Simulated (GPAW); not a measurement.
# Quasiparticle gap of InSe (GaSe-type monolayer) in GPAW

Aim: the G0W0 gap of InSe (GaSe-type monolayer) on PBE, step by step.

Calculated with GPAW 26.7.0; PBE and many-body steps on it, plane waves.

**What was measured.**

- Gap 2.84 ± 0.05 eV: optical, A exciton (c-v at Gamma) from PL; photoluminescence; 300 K; monolayer (exfoliated monolayer) (“Indirect to direct gap crossover in two-dimensional InSe revealed by ARPES”, 2019, arxiv:1901.06943).

## Step 1: Starting point

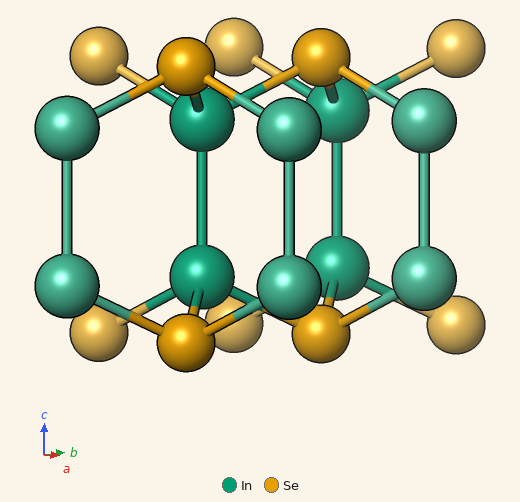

Start, viewed from the side, with the c axis up; indium teal, selenium orange. 1×2×1 cells are drawn. Some periodic images of atoms are drawn too.

The cell holds 4 atoms: 2 In and 2 Se. Its edges and angles: a = 4.030 Å, b = 4.030 Å, c = 16.000 Å, α = 90.0°, β = 90.0°, γ = 120.0°. Vacuum lies along c.

The start is a generated structure, not a measured one.

## Step 2: Relaxation

This step: GPAW 26.7.0; DFT, PBE, plane waves, PAW.

A relaxation at this level of theory: leftover forces would pass straight into the levels.

run.py reads:

```python
import json
import numpy as np
from gpaw.mpi import world
from ase import Atoms
from ase.constraints import FixSymmetry
from ase.filters import FrechetCellFilter
from ase.optimize import BFGS
from gpaw import GPAW, PW, FermiDirac

atoms = Atoms(['In', 'In', 'Se', 'Se'],
    cell=[[4.0301060000, 0.0000000000, 0.0000000000],
      [-2.0150530000, 3.4901741759, 0.0000000000],
      [0.0000000000, 0.0000000000, 16.0000000000]],
    scaled_positions=[[0.3333333333, 0.6666666667, 0.5887499999],
      [0.3333333333, 0.6666666667, 0.4112500001],
      [0.6666666667, 0.3333333333, 0.6557058750],
      [0.6666666667, 0.3333333333, 0.3442941250]],
    pbc=(True, True, False))
atoms.set_constraint(FixSymmetry(atoms))
atoms.calc = GPAW(mode=PW(550),
    xc='PBE',
    kpts={'size': (9, 9, 1), 'gamma': True},
    occupations=FermiDirac(0.02),
    convergence={'density': 1e-5},
    txt='relax.txt')
steps = []
opt = BFGS(FrechetCellFilter(atoms, mask=[1, 1, 0, 0, 0, 1]), logfile='bfgs.log')
opt.attach(lambda: steps.append([atoms.get_potential_energy(), atoms.cell[:], atoms.positions.copy(), atoms.get_forces()]))
converged = opt.run(fmax=0.03, steps=50)
res = {'converged': bool(converged), 'steps': steps, 'cell': atoms.cell[:], 'frac': atoms.get_scaled_positions()}

if world.rank == 0:
    with open('result.json', 'w') as f:
        json.dump(res, f, default=lambda x: x.tolist())
```

Launch:

```bash
$ mpirun -n 4 gpaw python run.py
```

Numbers of over 12 decimals in the logs are rounded to 6 here.

The program printed:

```text
Step     Time          Energy          fmax
BFGS:    0       -14.308440        1.506495
BFGS:    1       -14.451045        1.136846
BFGS:    2       -14.603195        0.373997
[...]
BFGS:   10       -14.657977        0.043968
BFGS:   11       -14.658143        0.006758
```

Run time: 1.9 min. Hardware: 4 MPI ranks of Arm Neoverse V2, shared host; peak memory 1.3 GiB; 7.6 min of CPU time.

Relaxation path:

| step | energy less that of the first step (eV) | largest force (eV/Å) |
| --- | --- | --- |
| 1 | 0.0000 | 1.5065 |
| 2 | -0.1426 | 1.1368 |
| 3 | -0.2948 | 0.3740 |
| 4 | -0.3023 | 0.3700 |
| 5 | -0.3407 | 0.1213 |
| 6 | -0.3431 | 0.0557 |
| 7 | -0.3442 | 0.0609 |
| 8 | -0.3454 | 0.1015 |
| 9 | -0.3474 | 0.1417 |
| 10 | -0.3489 | 0.1156 |
| 11 | -0.3495 | 0.0440 |
| 12 | -0.3497 | 0.0068 |

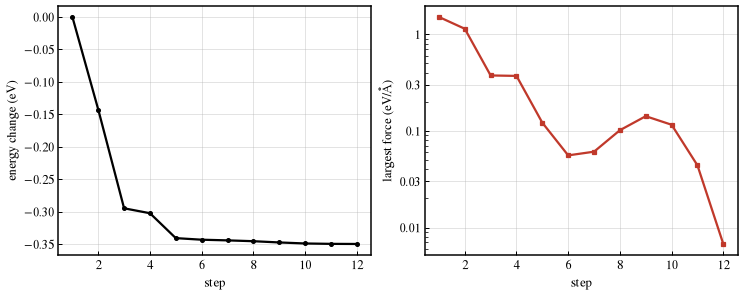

Energy and largest force along the relaxation.

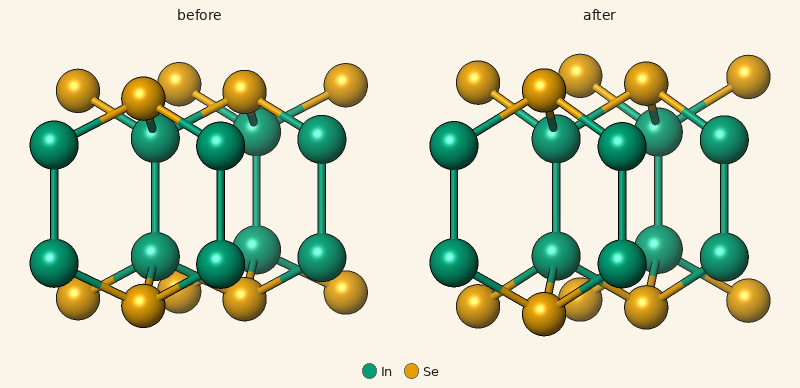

Before and after, at one scale.

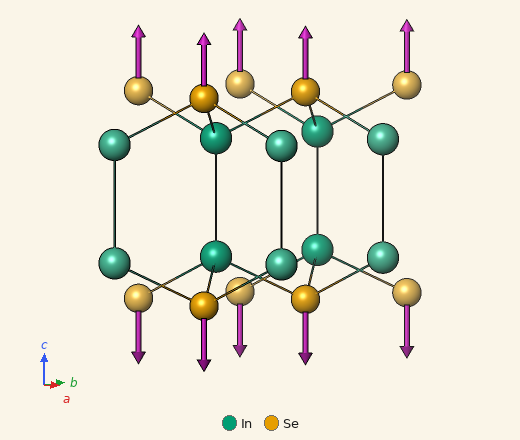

Displacements in the relaxation, exaggerated; the longest in the cell stands for 0.20 Å. 1×2×1 cells are drawn. Some periodic images of atoms are drawn too.

The atoms that moved most (Å):

| atom | dx | dy | dz | length |
| --- | --- | --- | --- | --- |
| Se3 | 0.000 | 0.000 | 0.197 | 0.197 |
| Se4 | 0.000 | 0.000 | -0.197 | 0.197 |
| In1 | 0.000 | 0.000 | -0.011 | 0.011 |
| In2 | 0.000 | 0.000 | 0.011 | 0.011 |

Final coordinates:

```
In Se
1.0
     4.06792    0.00000    0.00000
    -2.03396    3.52293    0.00000
     0.00000    0.00000   16.00000
In Se
2 2
Direct
  0.33333 0.66667 0.58804
  0.33333 0.66667 0.41196
  0.66667 0.33333 0.66804
  0.66667 0.33333 0.33196
```

## Step 3: Ground state

The ground-state density comes first.

run.py reads:

```python
import json
import numpy as np
from gpaw.mpi import world
from ase import Atoms
from gpaw import GPAW, PW, FermiDirac

atoms = Atoms(['In', 'In', 'Se', 'Se'],
    cell=[[4.0679249113, 0.0000000000, 0.0000000000],
      [-2.0339624556, 3.5229263138, 0.0000000000],
      [0.0000000000, 0.0000000000, 16.0000000000]],
    scaled_positions=[[0.3333333333, 0.6666666667, 0.5880389516],
      [0.3333333333, 0.6666666667, 0.4119610484],
      [0.6666666667, 0.3333333333, 0.6680394308],
      [0.6666666667, 0.3333333333, 0.3319605692]],
    pbc=(True, True, False))
calc = GPAW(mode=PW(450),
    xc='PBE',
    kpts={'size': (9, 9, 1), 'gamma': True},
    occupations=FermiDirac(0.001),
    nbands=-8,
    convergence={'density': 1e-6, 'bands': -3},
    maxiter=100,
    txt='gs.txt')
atoms.calc = calc
res = {'energy': atoms.get_potential_energy()}
kpts = calc.get_ibz_k_points()
res['kpts'] = kpts
res['eigenvalues'] = [calc.get_eigenvalues(kpt=k) for k in range(len(kpts))]
res['n_electrons'] = calc.get_number_of_electrons()
calc.write('gs.gpw')

if world.rank == 0:
    with open('result.json', 'w') as f:
        json.dump(res, f, default=lambda x: x.tolist())
```

Launch:

```bash
$ mpirun -n 4 gpaw python run.py
```

The program printed:

```text
__  _  _
 | _ |_)|_||  |
 |__||  | ||/\| - 26.7.0

Input parameters:
  mode=PW(ecut=450.000000),
  convergence={'density': 1e-06, 'bands': -3},
  kpts=MonkhorstPack(size=(9, 9, 1), gamma=True),
  maxiter=100,
  nbands=-8,
  occupations=Occupations(name='fermi-dirac', width=0.001, fixmagmom=False),
  xc=XC(name='PBE')
  [... matrices ...]
Diagonalizing LCAO Hamiltonian
Converting LCAO to pw mode

            Se
        In

        In

            Se

Atoms  # Å, Bohr magnetons
|   | symbol |         x |        y |         z |    initial magnetic moments |
| 0 |     In | -0.000000 | 2.348618 |  9.408623 | ( 0.0000,  0.0000,  0.0000) |
| 1 |     In | -0.000000 | 2.348618 |  6.591377 | ( 0.0000,  0.0000,  0.0000) |
| 2 |     Se |  2.033962 | 1.174309 | 10.688631 | ( 0.0000,  0.0000,  0.0000) |
| 3 |     Se |  2.033962 | 1.174309 |  5.311369 | ( 0.0000,  0.0000,  0.0000) |

Unit cell  # Å
| periodic |         x |        y |         z |   lengths |     angles |
|      yes |  4.067925 | 0.000000 |  0.000000 |  4.067925 |  90.000000 |
|      yes | -2.033962 | 3.522926 |  0.000000 |  4.067925 |  90.000000 |
|       no |  0.000000 | 0.000000 | 16.000000 | 16.000000 | 120.000000 |

Number of symmetries: 12
Symmetry operations  # r_c * U_cc + t_c -> r_c
|    | kind |            matrix            |
|  0 |  σ   |  1, 1, 0,  0,-1, 0,  0, 0, 1 |
|  1 |  C2  |  1, 1, 0,  0,-1, 0,  0, 0,-1 |
|  2 |  E   |  1, 0, 0,  0, 1, 0,  0, 0, 1 |
|  3 |  σ   |  1, 0, 0,  0, 1, 0,  0, 0,-1 |
|  4 |  C3  |  0, 1, 0, -1,-1, 0,  0, 0, 1 |
|  5 |  S3  |  0, 1, 0, -1,-1, 0,  0, 0,-1 |
|  6 |  σ   |  0,-1, 0, -1, 0, 0,  0, 0, 1 |
|  7 |  C2  |  0,-1, 0, -1, 0, 0,  0, 0,-1 |
|  8 |  σ   | -1, 0, 0,  1, 1, 0,  0, 0, 1 |
|  9 |  C2  | -1, 0, 0,  1, 1, 0,  0, 0,-1 |
| 10 |  C3  | -1,-1, 0,  1, 0, 0,  0, 0, 1 |
| 11 |  S3  | -1,-1, 0,  1, 0, 0,  0, 0,-1 |

BZ-sampling:
  Number of BZ points: 81
  Number of IBZ points: 12

  Monkhorst-Pack size: [9, 9, 1]
  Monkhorst-Pack shift: [0, 0, 0]

K-points  # in reciprocal-cell coordinates
|     |                                coordinates |     weight |
|   0 | (  0.00000000,   0.00000000,   0.00000000) | 0.01234568 |
|   1 | (  0.11111111,   0.00000000,   0.00000000) | 0.07407407 |
|   2 | (  0.22222222,  -0.11111111,   0.00000000) | 0.07407407 |
|   3 | (  0.22222222,   0.00000000,   0.00000000) | 0.07407407 |
|   4 | (  0.33333333,  -0.11111111,   0.00000000) | 0.14814815 |
|   5 | (  0.33333333,   0.00000000,   0.00000000) | 0.07407407 |
|   6 | (  0.33333333,   0.33333333,   0.00000000) | 0.02469136 |
|   7 | (  0.44444444,  -0.22222222,   0.00000000) | 0.07407407 |
|   8 | (  0.44444444,  -0.11111111,   0.00000000) | 0.14814815 |
|   9 | (  0.44444444,   0.00000000,   0.00000000) | 0.07407407 |
| ... |                                            |            |
|  11 | (  0.44444444,   0.44444444,   0.00000000) | 0.07407407 |

Plane wave coefficients: 4989
Cutoff: 450.000000 eV

Spin-components: 1 (collinear spins)
Bands:           27
Projectors:      22
Spin-degeneracy: 2
Datatype:        complex128

  Storage: CPU
  Wave functions: 25_510_464 bytes (6_377_616 per core)
  Projectors: 22_675_968 bytes (5_668_992 per core)
  [... matrices ...]
Parallelization:
  kpt:    4
  domain: 1
  band:   1

Density:
  Valence electrons: 38.0
  Components: 1
  Grid points: [20 20 80]
  Charge: 0.0  # |e|

Potential:
  Grid points: [20 20 80]

species:
  In:
    name:    Indium
    Z:       49.0
    valence: 13
    core:    36
    charge:  0.0  # [|e|]
    compensation charges:
      type: gauss
      rc: 0.36  # [Å]
      lmax: 2
    cutoffs:
      filter: 2.09  # [Å]
      core: 2.48  # [Å]
    projectors
    | kind |    occ | energy [eV] | rcut [Å] |
    |   5s |  2.000 |      -8.203 |    1.185 |
    |   5p |  1.000 |      -2.521 |    1.244 |
    |   4d | 10.000 |     -18.629 |    1.148 |
    |    s |        |      19.008 |    1.185 |
    |    p |        |      24.691 |    1.244 |
    |    d |        |       8.583 |    1.148 |

    Using partial waves for In as LCAO basis

  Se:
    name:    Selenium
    Z:       34.0
    valence: 6
    core:    28
    charge:  0.0  # [|e|]
    compensation charges:
      type: gauss
      rc: 0.27  # [Å]
      lmax: 2
    cutoffs:
      filter: 1.77  # [Å]
      core: 2.67  # [Å]
    projectors
    | kind |    occ | energy [eV] | rcut [Å] |
    |   4s |  2.000 |     -17.277 |    0.847 |
    |   4p |  4.000 |      -6.512 |    1.005 |
    |    s |        |       9.935 |    0.847 |
    |    p |        |      20.699 |    1.005 |
    |    d |        |       0.000 |    0.847 |

    Using partial waves for Se as LCAO basis

Reference energy: -452157.903581  # eV

eigensolver:
  PPCG
  Converge bands: -3
  niter=2

density mixing:
  MSR1-Mixer
  Pratt-step length: 0.05
  Maximum mixing coefficient: 0.75
  Old densities: 10
  SVD Regularization: 0.005
  Good broyden scale: 1.0
  Trust region scale: 1.0
  Backstep threshold: 4.0
  History deletion threshold: 6.0
  Fourier metric: weight=20.0, sigma=0.015

occupation numbers:
  Fermi-Dirac:
    width: 0.0010  # eV

poisson solver:
  ecut: 3600.000000  # eV

xc functional:
  name: PBE with 2 nearest neighbor stencil

Initialization done in: 1.005 s

convergence criteria:
- Maximum integral of absolute [dens]ity change: 1e-06 electrons / valence electron
- Maximum [total energy] change in last 3 cyles: 0.0005 eV / valence electron
- Maximum integral of absolute [eigenst]ate change: 4e-08 eV^2 / valence electron
maximum number of iterations: 100

SCF iterations
|iter     |     time |      energy | eigst |  dens |
|iter:   1|  |  -14.919964 | +0.36 |       |
|iter:   2|  |  -14.824447 | -1.11 | -1.22 |
|iter:   3|  |  -14.582357 | -1.31 | -1.27 |
|iter:   4|  |  -14.550544 | -1.84 | -1.65 |
|iter:   5|  |  -14.550889 | -2.87 | -2.15 |
|iter:   6|  |  -14.549779c| -3.38 | -2.44 |
|iter:   7|  |  -14.549831c| -4.92 | -3.17 |
|iter:   8|  |  -14.549837c| -5.99 | -3.73 |
|iter:   9|  |  -14.549838c| -6.81 | -4.41 |
|iter:  10|  |  -14.549838c| -7.69c| -5.05 |
|iter:  11|  |  -14.549838c| -8.03c| -5.49 |
|iter:  12|  |  -14.549838c| -8.49c| -6.02c|

Converged in 12 steps
SCF loop duration: 5.892 s (0.491 s/step)
Energy contributions relative to reference atoms: (reference = -452157.903581)
  [... matrices ...]
Energy contributions:
  Kinetic:          39.270808
  Coulomb:         -37.832075
  Zero:              0.329199
  External:          0.000000
  Xc:              -16.317769
  Entropy:          -0.000000
  Spinorbit:         0.000000
  ----------------------------
  Free energy:     -14.549838
  Extrapolated:    -14.549838

dipole moment: (-1.521490, 0.878466, 0.000115)  # |e|*Ang

Fermi level: -0.193
Eigenvalues  # (at kpt = [0.000, 0.000, 0.000])
| band index |      eig [eV] | occ [0-2] |
|          0 |       -14.825 |     2.000 |
|        ... |               |           |
|         11 |       -13.236 |     2.000 |
|         12 |        -6.156 |     2.000 |
|         13 |        -3.896 |     2.000 |
|         14 |        -1.449 |     2.000 |
|         15 |        -1.449 |     2.000 |
|         16 |        -1.375 |     2.000 |
|         17 |        -1.375 |     2.000 |
|         18 |        -0.955 |     2.000 |
|         19 |         0.570 |     0.000 |
|         20 |         1.776 |     0.000 |
|         21 |         4.028 |     0.000 |
|         22 |         4.028 |     0.000 |
|         23 |         4.506 |     0.000 |
|         24 |         4.992 |     0.000 |
|         25 |         5.281 |     0.000 |
|         26 |         5.281 |     0.000 |

Gap: 1.463 eV
Transition (v -> c):
  (s=0, k=1, n=18, [0.11, 0.00, 0.00]) -> (s=0, k=0, n=19, [0.00, 0.00, 0.00])
Direct/indirect transitions are different
Direct gap: 1.525 eV
Transition at: (s=0, k=0, n=18, [0.00, 0.00, 0.00])
vacuum-level: 5.065  # V
# Writing to gs.gpw (mode='')
  [... matrices ...]
```

Run time: 8.6 s. Hardware: 4 MPI ranks; peak memory 0.82 GiB; 33 s of CPU time.

Numbers from this step:

```yaml
total_energy: -14.55 eV
gap: 1.463 eV
k_of_the_valence_top: 0.1111, 0, 0
k_of_the_conduction_bottom: 0, 0, 0
least_direct_gap: 1.525 eV
```

The gap is indirect, with the least direct gap 0.06 eV higher.

## Step 4: Empty states on the mesh, 6×6×1 mesh, 251 bands

The sums over transitions need many empty states on a uniform mesh; this step solves for them.

run.py reads:

```python
import json
import numpy as np
from gpaw.mpi import world
from gpaw import GPAW

calc = GPAW('gs.gpw').fixed_density(kpts={'size': (6, 6, 1), 'gamma': True},
    nbands=292,
    convergence={'bands': 251},
    txt='nscf.txt')
calc.write('full.gpw', mode='all')
res = {}
kpts = calc.get_ibz_k_points()
res['kpts'] = kpts
res['eigenvalues'] = [calc.get_eigenvalues(kpt=k) for k in range(len(kpts))]
res['n_electrons'] = calc.get_number_of_electrons()

if world.rank == 0:
    with open('result.json', 'w') as f:
        json.dump(res, f, default=lambda x: x.tolist())
```

Launch:

```bash
$ mpirun -n 4 gpaw python run.py
```

The program printed:

```text
Diagonalizing LCAO Hamiltonian
Converting LCAO to pw mode
convergence criteria:
- Maximum integral of absolute [eigenst]ate change: 4e-08 eV^2 / valence electron
maximum number of iterations: 100

SCF iterations
|iter     |     time |      energy | eigst |  dens |
|iter:   1|  |             | +4.25 |       |
|iter:   2|  |             | +3.05 |       |
|iter:   3|  |             | +1.94 |       |
[...]
|iter:  17|  |             | -7.00 |       |
|iter:  18|  |             | -7.32 |       |
|iter:  19|  |             | -7.58c|       |
SCF steps: 19
  __  _  _
 | _ |_)|_||  |
 |__||  | ||/\| - 26.7.0

Input parameters:
  mode=PW(ecut=450.000000),
  convergence={'bands': 251},
  gpts=array([20, 20, 80]),
  kpts=MonkhorstPack(size=(6, 6, 1), gamma=True),
  maxiter=100,
  nbands=292,
  occupations=Occupations(name='fermi-dirac', width=0.001, fixmagmom=False),
  parallel={},
  xc=XC(name='PBE')
# Writing to full.gpw (mode='all')
  [... matrices ...]

timing:  # [seconds]
  Total: 0.075  # ━━━━━━━━━━━━━━━━━━━━━━━━━━━━━━━━━━━━━━━━━━━━━━━━━━━━━━━━━━━
```

The job ended after 1.8 min (4 MPI ranks; peak memory 1.3 GiB; 7.2 min of CPU time).

This step gave:

| Item | Value |
| --- | --- |
| gap | 1.460 eV |
| k of the valence top | 0.1667, 0, 0 |
| k of the conduction bottom | 0, 0, 0 |
| least direct gap | 1.525 eV |
| k points computed | 7 |
| lowest point of the top converged band, above the valence top | 55.9855 eV |

On this mesh the gap is 1.460 eV.

[end of part 1 of 2]

[Paths, hosts, dates, memory and timing lines, banners, echoed tables and standing remarks are left out of the program output.]

[Logs are printed without paths, hosts, clocks, repeated set-up lines and the standing remarks that a program may print on its own settings, such as how far it seeks lower states.]

[Runs of the session that timed out or met a known fault of the program may be left out.]

[Hosts, paths, dates, database ids (printed as entryN), source tags and the programs' standing remarks are cut or masked in the printed files.]
